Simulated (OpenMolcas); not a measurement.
# Multiconfigurational calculation for Fe³⁺

- system: Fe³⁺, among 6 point charges of −1.5 e at 1.8 Å, trigonal prism (D3h), axial distortion 1.11, whose field is part of the energies.
- method: state-averaged SS-CASPT2, IPEA shift 0.25, imaginary shift 0.1 hartree, closed shells 3s 3p correlated, active space 5 electrons in the shell 3d, basis ANO-RCC-VDZP, DKH2 scalar Hamiltonian, spin-orbit coupling by RASSI with atomic mean-field integrals (OpenMolcas)

Log (extracts):
```
--- CASPT2 ---
Orbital specifications:
      -----------------------

      Symmetry species                           1
                                                 a
      Frozen orbitals                            5
      Inactive orbitals                          4
      Active orbitals                            5
      Secondary orbitals                        20
      Deleted orbitals                           0
      Number of basis functions                 34
Type of calculation                        SS-CASPT2
      Fock operator                              state-specific
      IPEA shift                                 0.25
      Real shift                                 0.00
      Imaginary shift                            0.10
      The input orbitals will be transformed to quasi-canonical
Reference energy:       -1277.4206204037
      E2 (Non-variational):      -0.2654202850
      Shift correction:          -0.0000810906
      E2 (Variational):          -0.2655013755
      Total energy:           -1277.6861217792
      Residual norm:              0.0000001924
      Reference weight:           0.96020
      Contributions to the CASPT2 correlation energy
      Active & Virtual Only:         -0.0529581100
      One Inactive Excited:          -0.1363899333
      Two Inactive Excited:          -0.0760722417
::    CASPT2 Root  1     Total energy:  -1277.68612178
--- CASPT2 ---
Orbital specifications:
      -----------------------

      Symmetry species                           1
                                                 a
      Frozen orbitals                            5
      Inactive orbitals                          4
      Active orbitals                            5
      Secondary orbitals                        20
      Deleted orbitals                           0
      Number of basis functions                 34
Type of calculation                        SS-CASPT2
      Fock operator                              state-specific
      IPEA shift                                 0.25
      Real shift                                 0.00
      Imaginary shift                            0.10
      The input orbitals will be transformed to quasi-canonical
Reference energy:       -1277.2556976705
      E2 (Non-variational):      -0.2777196220
      Shift correction:          -0.0001030644
      E2 (Variational):          -0.2778226863
      Total energy:           -1277.5335203569
      Residual norm:              0.0000005462
      Reference weight:           0.95699
      Contributions to the CASPT2 correlation energy
      Active & Virtual Only:         -0.0579081559
      One Inactive Excited:          -0.1426038454
      Two Inactive Excited:          -0.0772076206
Reference energy:       -1277.2556976695
      E2 (Non-variational):      -0.2777204458
      Shift correction:          -0.0001031506
      E2 (Variational):          -0.2778235964
      Total energy:           -1277.5335212659
      Residual norm:              0.0000005461
      Reference weight:           0.95699
      Contributions to the CASPT2 correlation energy
      Active & Virtual Only:         -0.0579089263
      One Inactive Excited:          -0.1426038857
      Two Inactive Excited:          -0.0772076338
::    CASPT2 Root  1     Total energy:  -1277.53352036
::    CASPT2 Root  2     Total energy:  -1277.53352127
::    CASPT2 Root  3     Total energy:  -1277.53027026
::    CASPT2 Root  4     Total energy:  -1277.53013981
::    CASPT2 Root  5     Total energy:  -1277.52968169
::    CASPT2 Root  6     Total energy:  -1277.52959879
::    CASPT2 Root  7     Total energy:  -1277.52877929
::    CASPT2 Root  8     Total energy:  -1277.52887726
::    CASPT2 Root  9     Total energy:  -1277.52884982
::    CASPT2 Root 10     Total energy:  -1277.51538331
::    CASPT2 Root 11     Total energy:  -1277.50466062
::    CASPT2 Root 12     Total energy:  -1277.50466155
::    CASPT2 Root 13     Total energy:  -1277.49777211
::    CASPT2 Root 14     Total energy:  -1277.49850275
::    CASPT2 Root 15     Total energy:  -1277.49850279
::    CASPT2 Root 16     Total energy:  -1277.49788622
::    CASPT2 Root 17     Total energy:  -1277.49787420
::    CASPT2 Root 18     Total energy:  -1277.43223780
::    CASPT2 Root 19     Total energy:  -1277.43209446
::    CASPT2 Root 20     Total energy:  -1277.42743478
::    CASPT2 Root 21     Total energy:  -1277.42745032
::    CASPT2 Root 22     Total energy:  -1277.42625062
::    CASPT2 Root 23     Total energy:  -1277.42625053
::    CASPT2 Root 24     Total energy:  -1277.42719271
--- CASPT2 ---
Orbital specifications:
      -----------------------

      Symmetry species                           1
                                                 a
      Frozen orbitals                            5
      Inactive orbitals                          4
      Active orbitals                            5
      Secondary orbitals                        20
      Deleted orbitals                           0
      Number of basis functions                 34
Type of calculation                        SS-CASPT2
      Fock operator                              state-specific
      IPEA shift                                 0.25
      Real shift                                 0.00
      Imaginary shift                            0.10
      The input orbitals will be transformed to quasi-canonical
Reference energy:       -1277.1832033290
      E2 (Non-variational):      -0.2782265098
      Shift correction:          -0.0001162749
      E2 (Variational):          -0.2783427847
      Total energy:           -1277.4615461136
      Residual norm:              0.0000001956
      Reference weight:           0.95623
      Contributions to the CASPT2 correlation energy
      Active & Virtual Only:         -0.0560331259
      One Inactive Excited:          -0.1521212507
      Two Inactive Excited:          -0.0700721331
Reference energy:       -1277.1832033287
      E2 (Non-variational):      -0.2781844038
      Shift correction:          -0.0001156600
      E2 (Variational):          -0.2783000638
      Total energy:           -1277.4615033925
      Residual norm:              0.0000001936
      Reference weight:           0.95625
      Contributions to the CASPT2 correlation energy
      Active & Virtual Only:         -0.0560160525
      One Inactive Excited:          -0.1520975199
      Two Inactive Excited:          -0.0700708314
::    CASPT2 Root  1     Total energy:  -1277.46154611
::    CASPT2 Root  2     Total energy:  -1277.46150339
::    CASPT2 Root  3     Total energy:  -1277.46110192
::    CASPT2 Root  4     Total energy:  -1277.46110191
::    CASPT2 Root  5     Total energy:  -1277.46033882
::    CASPT2 Root  6     Total energy:  -1277.46030012
::    CASPT2 Root  7     Total energy:  -1277.45887191
::    CASPT2 Root  8     Total energy:  -1277.45884723
::    CASPT2 Root  9     Total energy:  -1277.45735179
::    CASPT2 Root 10     Total energy:  -1277.45737234
::    CASPT2 Root 11     Total energy:  -1277.45616746
::    CASPT2 Root 12     Total energy:  -1277.45799878
::    CASPT2 Root 13     Total energy:  -1277.45797749
::    CASPT2 Root 14     Total energy:  -1277.44812637
::    CASPT2 Root 15     Total energy:  -1277.44812676
::    CASPT2 Root 16     Total energy:  -1277.44709215
::    CASPT2 Root 17     Total energy:  -1277.44710159
::    CASPT2 Root 18     Total energy:  -1277.44311112
::    CASPT2 Root 19     Total energy:  -1277.43609508
::    CASPT2 Root 20     Total energy:  -1277.43606188
::    CASPT2 Root 21     Total energy:  -1277.43672942
::    CASPT2 Root 22     Total energy:  -1277.43217537
::    CASPT2 Root 23     Total energy:  -1277.43237619
::    CASPT2 Root 24     Total energy:  -1277.42992671
::    CASPT2 Root 25     Total energy:  -1277.42992590
::    CASPT2 Root 26     Total energy:  -1277.41330312
::    CASPT2 Root 27     Total energy:  -1277.41223478
::    CASPT2 Root 28     Total energy:  -1277.41218474
::    CASPT2 Root 29     Total energy:  -1277.41182921
::    CASPT2 Root 30     Total energy:  -1277.41182742
```

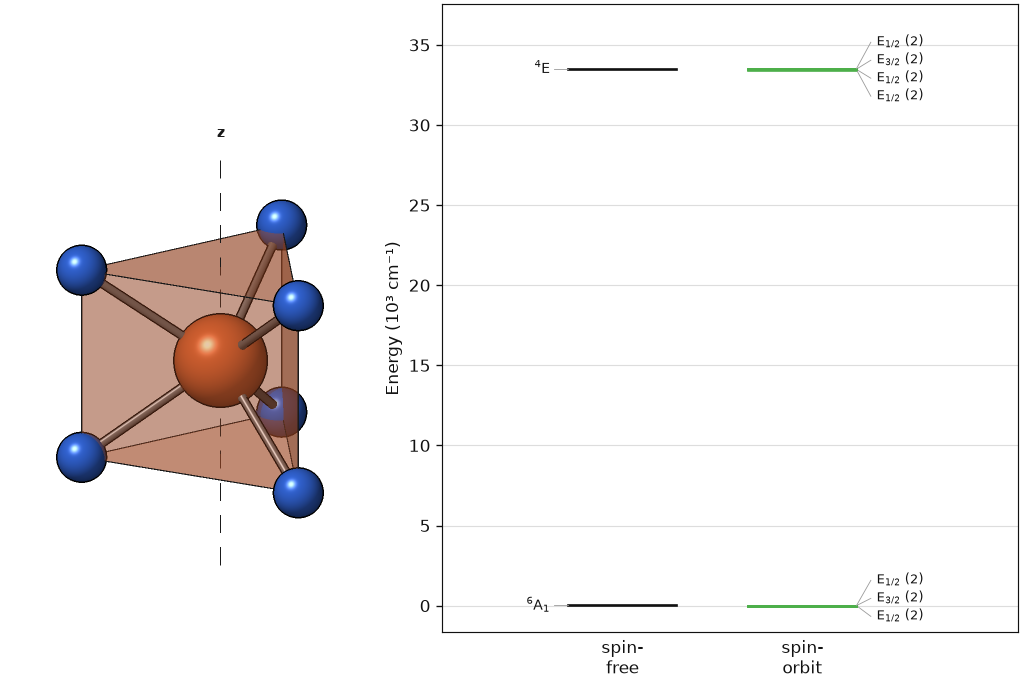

Fe³⁺ (3d⁵) among 6 point charges of −1.5 e at 1.8 Å, arranged as: trigonal prism (D3h), axial distortion 1.11, with its levels. Labels give the representation in O, Td, D4 or D3 as the site allows (double group for half-integer spin) where it could be assigned and, in brackets, the degeneracy; spin-free states, where drawn, share the zero of the spin-orbit levels. The ground level is E₁/₂, a Kramers doublet, 100 % from states of spin multiplicity 6. Its principal g values are 2.00, 6.01 and 6.01, easy-plane. The next level lies at 0.15 cm⁻¹ (E₃/₂). The lowest spin-free state is ⁶A₁, from the free-ion S term.

The input:
```
&GATEWAY
Coord
1

Fe 0.0 0.0 0.0
Basis=ANO-RCC-VDZP
Group=NoSym
NoMove
AngMom=0.0 0.0 0.0
AMFI
XField
6 Angstrom 0
1.465426 0.000000 1.045240 -1.500000
-0.732713 1.269096 1.045240 -1.500000
-0.732713 -1.269096 1.045240 -1.500000
1.465426 0.000000 -1.045240 -1.500000
-0.732713 1.269096 -1.045240 -1.500000
-0.732713 -1.269096 -1.045240 -1.500000
&SEWARD
&RASSCF
FileOrb=start.orb
Symmetry=1
Spin=6
nActEl=5 0 0
Inactive=9
Ras2=5
CIRoot=1 1 1
SDav=1
CIMx=300
Iter=120 100
PrWF=0.3
OrbListing=Nothing
MaxOrb=0
>>> COPY $Project.JobIph JOB001
&RASSCF
FileOrb=start.orb
Symmetry=1
Spin=4
nActEl=5 0 0
Inactive=9
Ras2=5
CIRoot=24 24 1
SDav=24
CIMx=300
Iter=120 100
PrWF=0.3
OrbListing=Nothing
MaxOrb=0
>>> COPY $Project.JobIph JOB002
&RASSCF
FileOrb=start.orb
Symmetry=1
Spin=2
nActEl=5 0 0
Inactive=9
Ras2=5
CIRoot=75 75 1
SDav=75
CIMx=300
Iter=120 100
PrWF=0.3
OrbListing=Nothing
MaxOrb=0
>>> COPY $Project.JobIph JOB003
&RASSI
NrOfJobIphs=3 1 24 75
1
1 2 3 4 5 6 7 8 9 10 11 12 13 14 15 16 17 18 19 20 21 22 23 24
1 2 3 4 5 6 7 8 9 10 11 12 13 14 15 16 17 18 19 20 21 22 23 24 25 26 27
28 29 30 31 32 33 34 35 36 37 38 39 40 41 42 43 44 45 46 47 48 49 50 51
52 53 54 55 56 57 58 59 60 61 62 63 64 65 66 67 68 69 70 71 72 73 74 75
IphNames
JOB001
JOB002
JOB003
EJob
SpinOrbit
DIPRint=1.0
SOCoupling=1000.0
Subsets=2
Property=9
'ANGMOM' 1 'ANGMOM' 2 'ANGMOM' 3 'MLTPL  1' 1 'MLTPL  1' 2 'MLTPL  1' 3
'AMFI' 1 'AMFI' 2 'AMFI' 3
SOProperty=3
'ANGMOM' 1 'ANGMOM' 2 'ANGMOM' 3
>>> COPY JOB001 $Project.JobIph
&CASPT2
Multistate=1 1
Frozen=5
IPEA=0.25
Imaginary=0.1
MaxIter=60
WThr=0.0 0.3 0.05
PrWF=0.5
NoMix
>>> COPY JOB002 $Project.JobIph
&CASPT2
Multistate=24 1 2 3 4 5 6 7 8 9 10 11 12 13 14 15 16 17 18 19 20 21 22
23 24
NoMult
Frozen=5
IPEA=0.25
Imaginary=0.1
MaxIter=60
WThr=0.0 0.3 0.05
PrWF=0.5
NoMix
>>> COPY JOB003 $Project.JobIph
&CASPT2
Multistate=75 1 2 3 4 5 6 7 8 9 10 11 12 13 14 15 16 17 18 19 20 21 22
23 24 25 26 27 28 29 30 31 32 33 34 35 36 37 38 39 40 41 42 43 44 45 46
47 48 49 50 51 52 53 54 55 56 57 58 59 60 61 62 63 64 65 66 67 68 69 70
71 72 73 74 75
NoMult
Frozen=5
IPEA=0.25
Imaginary=0.1
MaxIter=60
WThr=0.0 0.3 0.05
PrWF=0.5
NoMix
```

The file start.orb holds starting orbitals from an earlier step. A driver script formed the levels outside the program, from RASSI's spin-orbit matrix and the CASPT2 energies (for multi-state variants, the effective Hamiltonian), averaged over the components of each term or state. The log and the time are those of the CASPT2 step.

Command:
```bash
OMP_NUM_THREADS=1 MOLCAS_MEM=1689 MOLCAS_PROJECT=a pymolcas a.inp > a.log  # once for each step of the input, in one work folder
```

Summary:

- outcome: converged
- energy of the lowest spin-free term: −1277.68612 hartree
- energy of the lowest spin-orbit level: −1277.68627 hartree
- CASPT2 correlation energy: −0.2655 hartree
- largest spread among components of a term: 44.1 cm⁻¹
- lowest reference weight: 0.948
- hardware: 1 thread of Arm Neoverse V1, 112 GiB of memory available, shared host
- wall time: 9.6 s

Notes:

Limits: point charges lack covalency, field too small at true ligand charges; small active space favours high spin, ground spin may be wrong.
